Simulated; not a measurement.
# Band structure of CuI

CuI, trigonal, space group P3̄m1 (No. 164), a = 4.007 Å and c = 7.015 Å. The plot shows bands computed with r²SCAN (a plane-wave cutoff of 500 eV and 9 × 9 × 4 k-points). Dots are the computed points. Zero is the top of the valence band.

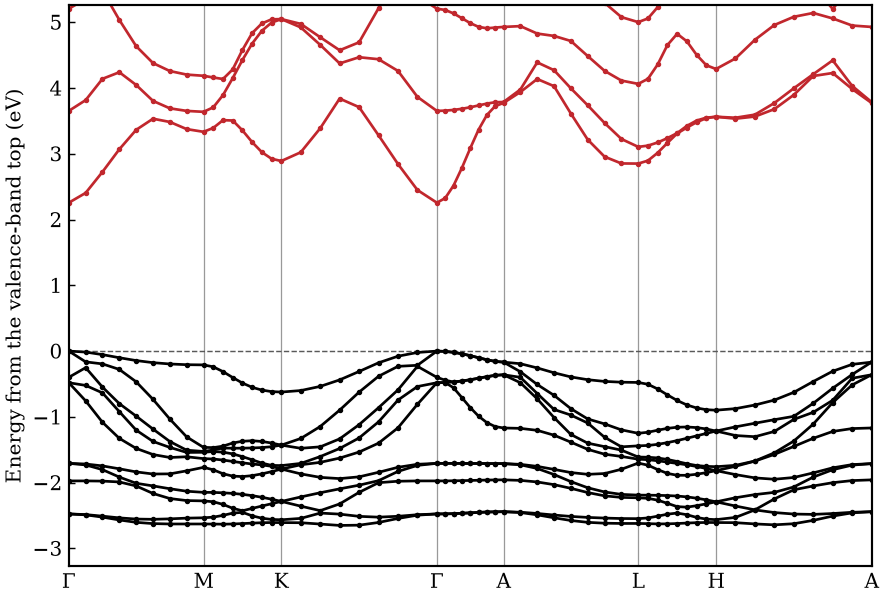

**Where on the path is the highest filled state?** At Γ.

**Where is the bottom of the conduction band?** At Γ.

**Is the gap on this path direct, and how large is it?** Direct, 2.26 eV.

The run leaves out spin–orbit coupling, which for I splits and shifts bands noticeably.

Measured cost of the runs behind these results (r2SCAN, CuI, 4 atoms, k-mesh 9×9×4, cutoff 500 eV), all on 2 threads of Intel Xeon Platinum 8488C (Sapphire Rapids), shared host:

| run | dense mesh | wall time |
| --- | --- | --- |
| SCF | – | 9.3 s |
| SCF, dense-mesh levels and bands, from a saved state | 18×18×8 | 31 s |
